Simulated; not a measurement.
# Optical response of a layer of TiSeS (model structure), part 2 of 2

Wanted: the polarisability per area and the absorbance of a TiSeS (model structure) sheet. The structure is a model built here, which may or may not match a known phase.

DFT, PBE, plane-wave PAW, default files, scalar-relativistic, independent-particle optical response without local fields.

So far: The starting structure; Relaxation.

### Step 3. Ground state and bands

First the ground state: is it a metal or has it a gap?

This step: DFT, PBE, plane-wave PAW, default files, scalar-relativistic, ground state.

File input.yaml:

```yaml
crystal:
  lattice:
    - [3.4739483637, 2.8e-09, 0.0]
    - [-1.7369741843, 3.008527533, 0.0]
    - [0.0, 0.0, 29.6108840094]
  atoms:
    - { symbol: Se, position: [0.6666666667, 0.3333333333, 0.3692370583] }
    - { symbol: Ti, position: [0.0, 0.0, 0.3142788026] }
    - { symbol: S, position: [0.3333333333, 0.6666666667, 0.2690577287] }
  periodic: [true, true, false]
kpoints:
  mp_grid: { grid: [9, 9, 1] }
  band_path:
    path:
      - [0.0, 0.0, 0.0]
      - [0.5, 0.0, 0.0]
      - [0.33333333, 0.33333333, 0.0]
      - [0.0, 0.0, 0.0]
    npoints: 20
scf:
  occupations: { method: fermi_dirac, width: 0.05 }
  n_extra_bands: 7
hamiltonian:
  xc: pbe
  pseudopotentials: { kind: paw }
output:
  forces: true
  stress: true
  populations: true
  write_bands: true
```

Command:

```console
dft run input.yaml --threads 4 --pin off --max-ram 8192MiB --backend cpu --events-out ev --progress --plain --runs-dir out
```

Numbers of over 12 decimals in the logs are rounded to 6 here.

Log:

```text
[...]
Crystal: 3 atoms, lattice volume = 309.477 Å³
Basis set: ecut = 420 eV, 6033 PW (Γ), exchange–correlation on 48×48×400 points (8 copies of the dense FFT grid, shifted against one another)
Bands: 24, of which v1, the nominal top of the filled ones, is band 17 counted from 1 (16 counted from 0)
Symmetry: 6 space group operations
[...]
k-points: 12 of 81 (time reversal used)
[...]
SCF iter   1: F=—  HF=-8874.478130 eV  |F-HF|=—  |Δ(HF+E_count)|=         —  Δρ=1.72e-3  dr2=1.11e-1  ethr=1.77e-3  ⟨swp⟩=13.0  Hψ=2087  notcnv=0
[...]
SCF iter   7: F=-8874.469479 eV  HF=-8874.469479 eV  |F-HF|=5.37e-8  |Δ(HF+E_count)|=   1.69e-6  Δρ=3.66e-6  dr2=5.02e-8  ethr=2.94e-10  ⟨swp⟩=15.7  Hψ=1954  notcnv=0
SCF 1 converged in 7 iterations: F = -8874.469479 eV  dr2 = 5.02e-8
[...]
NSCF: frozen V_eff on 61 k-points
SCF converged after 7 iterations
Free energy (F): -8874.469479 eV
[...]
Internal energy: -8874.463636 eV  (E = F + TS)
E sigma→0 (E₀):  -8874.466558 eV
Entropy (-TS):   -0.005843 eV (-1.948 meV/atom)
Fermi energy:    -5.455668 eV
[...]
--- Forces (eV/Å), atoms counted from 1 ---
  atom   1  Se    -0.00000000     0.00000000    -0.00033330
  atom   2  Ti     0.00000000    -0.00000000     0.00072237
  atom   3  S      0.00000000    -0.00000000    -0.00034719
  max |Σ_I F_I| component: 4.19e-5 eV/Å
--- 2D stress c σ (N/m, compression-positive) ---
       -0.002786      -0.000000       0.000000
       -0.000000      -0.002786      -0.000000
        0.000000       0.000000       0.000000
  P = ½ c Tr σ = -0.0028 N/m
--- Band table (eV; the first three rows and the last of 12) ---
  k-point 0: bands = [... 13 lower, -8.1668, -7.0113, -5.1236, -5.1236, -5.0413, -5.0413, -4.4619, -1.9465, ... 3 higher]
  k-point 1: bands = [... 13 lower, -8.1338, -6.7369, -6.2668, -5.7746, -4.8800, -4.4354, -4.1562, -2.4684, ... 3 higher]
  k-point 2: bands = [... 13 lower, -8.0857, -7.8703, -6.5547, -6.3016, -5.0650, -4.0751, -3.9511, -2.7878, ... 3 higher]
  k-point 11: bands = [... 13 lower, -9.4355, -8.2031, -7.9074, -7.7804, -4.3844, -4.0907, -3.9495, -2.6184, ... 3 higher]
  the weakly bound empty levels are not read free of the cell's end (no_gap_told)
--- Löwdin populations: 3 sites ---
  site symbol       q [e]
     0     Se     16.2686
     1     Ti     11.2426
     2      S      6.3340
  spilling = 0.004553 (of n_electrons = 34.000000)
```

The job ended after 6.2 s (4 threads of Arm Neoverse V2, shared host; peak memory 0.69 GiB).

Read-outs, printed or worked out from the files:

```
free energy         : -8874.4695 eV
Fermi energy        : -5.456 eV
electrons           : 34
symmetry operations : 6
gap on the path     : 0 eV
```

There are states at the Fermi level within the smearing, so the occupations stay smeared and the carriers get a Drude term.

The electronic bands at the labelled points (eV, zero at the Fermi level; # counts the bands kept):

```tsv
point	#4	#5	#6	#7	#8	#9	#10	#11
Γ	-2.71	-1.56	0.33	0.33	0.41	0.41	0.99	3.51
M	-2.84	-2.74	-1.99	-1.15	0.03	1.37	1.72	3.41
K	-3.98	-2.75	-2.45	-2.33	1.07	1.36	1.51	2.84
Γ	-2.71	-1.56	0.33	0.33	0.41	0.41	0.99	3.51
```

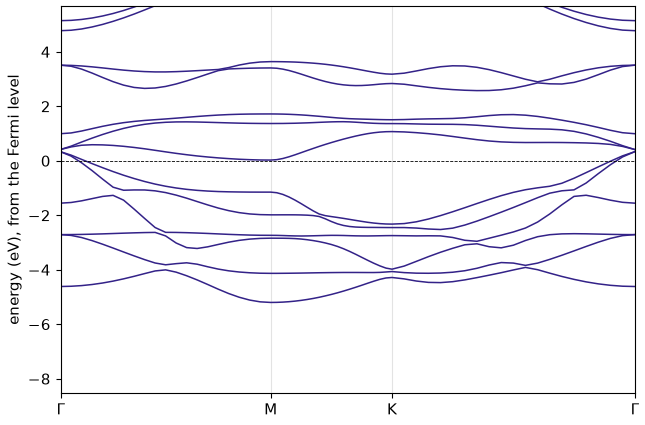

Electronic bands along the path.

### Step 4. Spectrum

With the density converged, the vertical transitions are summed over the zone.

This step: DFT, PBE, plane-wave PAW, default files, scalar-relativistic, independent-particle optical response without local fields.

input.yaml, the sections that differ from step 3:

```yaml
kpoints:
  mp_grid: { grid: [12, 12, 1] }
scf:
  occupations: { method: fermi_dirac, width: 0.1 }
output:
  optics:
    e_range: [0, 12]
    de: 0.05
    sigma: 0.1
    drude_damping: 0.05
    nscf_kmesh: { grid: [21, 21, 1] }
    bands: { spectra_wanted_up_to: 12 }
# crystal, hamiltonian: as in step 3
```

Log:

```text
[...]
Crystal: 3 atoms, lattice volume = 309.477 Å³
Basis set: ecut = 420 eV, 6033 PW (Γ)
Bands: 21, of which v1, the nominal top of the filled ones, is band 17 counted from 1 (16 counted from 0)
Symmetry: 6 space group operations
[...]
k-points: 19 of 144 (time reversal used)
[...]
SCF iter   1: F=—  HF=-8874.484735 eV  |F-HF|=—  |Δ(HF+E_count)|=         —  Δρ=1.71e-3  dr2=1.09e-1  ethr=1.77e-3  ⟨swp⟩=10.4  Hψ=2602  notcnv=0
[...]
SCF iter  11: F=-8874.475929 eV  HF=-8874.475929 eV  |F-HF|=1.82e-12  |Δ(HF+E_count)|=  1.18e-10  Δρ=3.53e-8  dr2=2.58e-12  ethr=1.00e-12  ⟨swp⟩=6.4  Hψ=1389  notcnv=0
SCF 1 converged in 11 iterations: F = -8874.475929 eV  dr2 = 2.58e-12
[...]
WARN: output.optics: on 5 of the rows wanted, those up to 12.000 eV, the energy-loss function is not bounded in the bands left out, and is left empty along some axis. In full: what the bands over the 65 summed would add to eps1, eps2 and the energy-loss function is held between a lower and an upper bound (7 Lanczos steps). eps1, eps2 and their loss function (loss_summed_bands) are given on every row as the summed ban [...]
SCF converged after 11 iterations
Free energy (F): -8874.475929 eV
[...]
Internal energy: -8874.454058 eV  (E = F + TS)
E sigma→0 (E₀):  -8874.464994 eV
Entropy (-TS):   -0.021871 eV (-7.290 meV/atom)
Fermi energy:    -5.510916 eV
[...]
--- Band table (eV; the first three rows and the last of 19) ---
  k-point 0: bands = [... 13 lower, -8.1663, -7.0125, -5.1251, -5.1251, -5.0402, -5.0402, -4.4605, -1.9463]
  k-point 1: bands = [... 13 lower, -8.1466, -6.8182, -5.9198, -5.6111, -4.8656, -4.5785, -4.2459, -2.2888]
  k-point 2: bands = [... 13 lower, -8.1045, -7.1175, -6.5324, -6.0699, -4.9503, -4.2077, -4.0235, -2.7400]
  k-point 18: bands = [... 13 lower, -9.4378, -8.2042, -7.9069, -7.7820, -4.3830, -4.0898, -3.9486, -2.6176]
  the weakly bound empty levels are not read free of the cell's end (no_gap_told)
```

Run time: 84 s. Hardware: 4 threads; peak memory 2.1 GiB.

This step gave:

* strongest absorbance peak: 1.281 eV
* peak absorbance: 18.37 %
* bands summed: 65
* spectra valid up to: 18.94 eV
* program's estimate of the k-sum error in Im epsilon: 0.1 %
* electrons in the f-sum: 18.10

The absorbance of the free sheet, E ∥ x or y has structure finer than the step of the table below, so its rows give means over 0.5 eV, whole bins alone (the curve runs from 0.3 to 12 eV). Peaks (eV: height): 1.30: 18.2, 3.85: 16.4, 5.50: 10.9, 7.65: 8.51, 10.10: 15.7.

Table of absorbance of the free sheet, E ∥ x or y by photon energy; means over each step:

```tsv
photon energy (eV)	absorbance of the free sheet, E ∥ x or y (%)
1.0	7.46
1.5	10.1
2.0	3.78
2.5	5.80
3.0	6.03
3.5	8.81
4.0	13.8
4.5	13.0
5.0	9.47
5.5	8.31
6.0	5.61
6.5	3.88
7.0	3.31
7.5	6.56
8.0	6.15
8.5	8.04
9.0	10.9
9.5	11.2
10.0	13.5
10.5	13.0
11.0	10.6
11.5	9.71
```

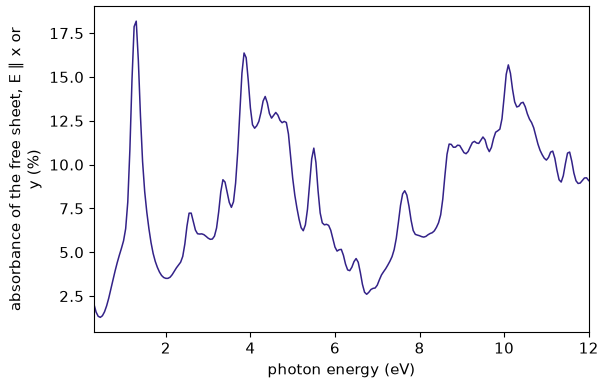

Absorbance of the free sheet, E ∥ x or y, plotted against photon energy.

The Im polarisability per area, E ∥ x or y has structure finer than the step of the table below, so its rows give means over 0.5 eV, whole bins alone (the curve runs from 0.3 to 12 eV). Peaks (eV: height): 1.25: 27.7, 3.85: 8.06.

Im polarisability per area, E ∥ x or y against photon energy; means over each step:

```tsv
photon energy (eV)	Im polarisability per area, E ∥ x or y (Å)
1.0	12.4
1.5	12.9
2.0	3.11
2.5	3.86
3.0	3.37
3.5	4.36
4.0	6.36
4.5	5.28
5.0	3.36
5.5	2.61
6.0	1.57
6.5	0.981
7.0	0.768
7.5	1.47
8.0	1.29
8.5	1.62
9.0	2.15
9.5	2.10
10.0	2.47
10.5	2.24
11.0	1.70
11.5	1.47
```

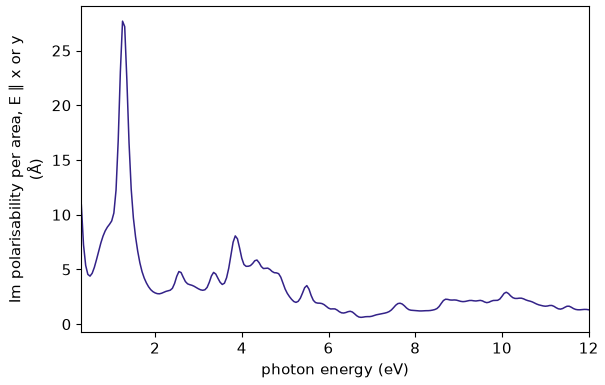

Im polarisability per area, E ∥ x or y, plotted against photon energy.

Table of Re polarisability per area, E ∥ x or y by photon energy:

```tsv
photon energy (eV)	Re polarisability per area, E ∥ x or y (Å)
0.5	1.30
1.0	11.0
1.5	-7.78
2.0	-0.544
2.5	2.35
3.0	1.54
3.5	1.90
4.0	-0.699
4.5	-1.11
5.0	-2.79
5.5	-1.52
6.0	-1.59
6.5	-0.886
7.0	-0.00622
7.5	0.667
8.0	0.0853
8.5	0.857
9.0	0.103
9.5	-0.0734
10.0	0.177
10.5	-1.01
11.0	-1.05
11.5	-0.934
12.0	-1.03
```

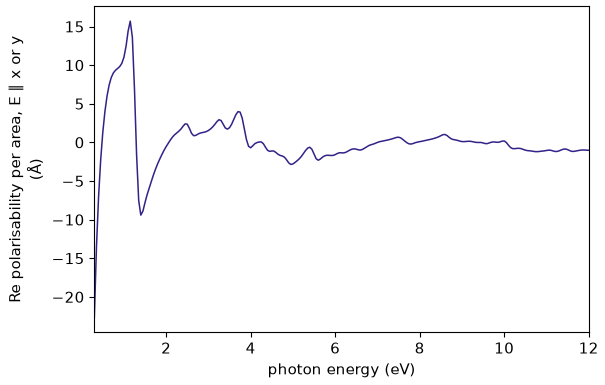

Re polarisability per area, E ∥ x or y against photon energy.

### Step 5. What came out

```json
{
 "gap on the path": "0 eV",
 "strongest absorbance peak": "1.28 eV",
 "peak absorbance": "18.4 %"
}
```

What this shows: At this level (PBE, independent particles) the TiSeS sheet is metallic or nearly so and absorbs 4.1 % of green light at normal incidence. In the base run the highest peak of the absorbance, the carriers’ rise at the lowest energies apart, is 18.4 % of normally incident light, at 1.28 eV (E ∥ x, up to 12 eV). The carriers' damping of 0.05 eV is typed, not computed; it shapes the response at the lowest energies. The run has no spin polarisation; magnetic order or correlation, untested here, could change the spectrum. In the base run the cell is 29.6 Å high, and the in-plane polarisability is (ε − 1) times that height over 4π; a run in another cell uses its own height. The Fermi-Dirac width of 0.1 eV acts as an electron temperature of 1200 K in the carriers' term.

[Logs are printed without paths, hosts, clocks, repeated set-up lines and the standing remarks that a program may print on its own settings, such as how far it seeks lower states.]

[Hosts, paths, dates, database ids (printed as entryN), source tags and the programs' standing remarks are cut or masked in the printed files.]
